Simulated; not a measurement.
AlBrF₂: single-point calculation

AlBrF₂, computed with RKS B2PLYP (frozen core)/def2-TZVPP.

The geometry comes from this level: PBE0-D4/def2-TZVP.

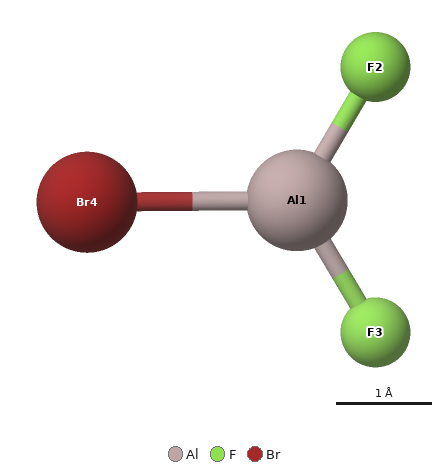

*The structure as given in the input (ball-and-stick view, seen on its broad side; atoms are numbered from 1 in the order of the input). Sticks mark near contacts.*

## Input file
```yaml
crystal:
  periodic: [false, false, false]
  atoms:
    - {symbol: Al, position_ang: [-1.071432, 0.405319, 0.433362]}
    - {symbol: F, position_ang: [-1.778147, 0.519798, -1.032633]}
    - {symbol: F, position_ang: [-1.362212, -0.914687, 1.346994]}
    - {symbol: Br, position_ang: [0.260701, 2.015541, 1.171191]}
basis:
  gaussian: {orbitals: def2-TZVPP}
hamiltonian: {xc: {name: B2PLYP}}
```

Hardware: 8 threads of AMD EPYC, 31 GiB of memory available, shared host.

Command:
```bash
dft run in.yaml --threads 8 --pin off --events-out ev --progress --plain --max-ram 19148MiB
```

## Log
```
Functional definition: B2PLYP
  name "B2PLYP"
  cite "Grimme, J. Chem. Phys. 124, 034108 (2006) doi:10.1063/1.2148954"
  cite "Becke, Phys. Rev. A 38, 3098 (1988) doi:10.1103/PhysRevA.38.3098"
  cite "Lee, Yang & Parr, Phys. Rev. B 37, 785 (1988) doi:10.1103/PhysRevB.37.785"
  parameter a = 0.53
  parameter c = 0.27
  exchange = (1 - a)*b88_x + a*exact_x
  correlation = (1 - c)*lyp_c + c*(mp2_os + mp2_ss)
998 factors; integrals over basis functions are off by at most 1.1e-3 eV
mean field evaluation 1: about -82058.6271 eV, gradient 4.9e1 eV
mean field evaluation 2: about -82058.7491 eV, gradient 4.9e1 eV
mean field evaluation 4: about -82062.1937 eV, gradient 1.1e0 eV
mean field evaluation 8: about -82062.2210 eV, gradient 1.6e-1 eV
mean field evaluation 16: about -82062.2211 eV, gradient 1.0e-4 eV
mean field -82062.22108345 eV, -3015.7310010456 hartree, gradient 2.9e-6 eV, S^2 0.000000; 0 other end points of the search recorded, 0 dependent functions left out
16 core orbitals not correlated: weight in the atoms' cores, before any rotation towards them, 1.000 or more for the frozen orbitals, at most 0.000 for the correlated occupied ones
reference -82062.22122035 eV, -3015.7310060766 hartree; 17, 17 occupied and 119, 119 virtual orbitals, 998 factors
second order -27.13709470 eV of doubles, -0.00000000 eV of singles
Total energy: -82069.54823592 eV, -3016.0002689324 hartree
```

## Summary

| quantity | value |
| --- | --- |
| outcome | converged |
| total energy | −82069.5482 eV |
| mean-field energy | −82062.2212 eV |
| SCF solution under orbital rotations | stable |
| wall time | 1.1 s (CPU time 7.3 s) |
| peak memory | 0.49 GiB |
